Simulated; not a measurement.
# How much light MgTe reflects

MgTe, cubic, space group F4̄3m (No. 216), a = 6.464 Å. The program computed the response with PBE, from independent transitions between the bands, on a mesh of 6 × 6 × 6 k-points, with Gaussian lines of 0.47 eV full width. The curve follows from the dielectric function.

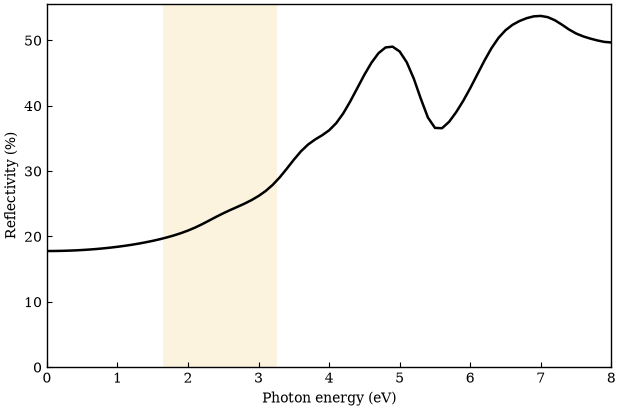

At normal incidence a surface in air reflects 20.9 % of light of 2.0 eV. In the range shown reflectivity peaks at 7.0 eV with 54 %. Visible light is shaded.

Weak waves in the curves can still stem from the k-mesh. The attraction between electron and hole is left out; it would move strength to lower energies. Local fields are left out too. PBE as a rule gives too small a gap, while the missing spin–orbit coupling, sizeable for Te, as a rule widens it. This is not the usual form of MgTe, which has the space group P6₃mc.

Cost of the run (SCF and optical response, PBE, MgTe, 2 atoms, k-mesh 6×6×6, cutoff 420 eV, dense mesh 6×6×6): 2 s of wall time on 16 threads of Arm Neoverse V2, shared host.
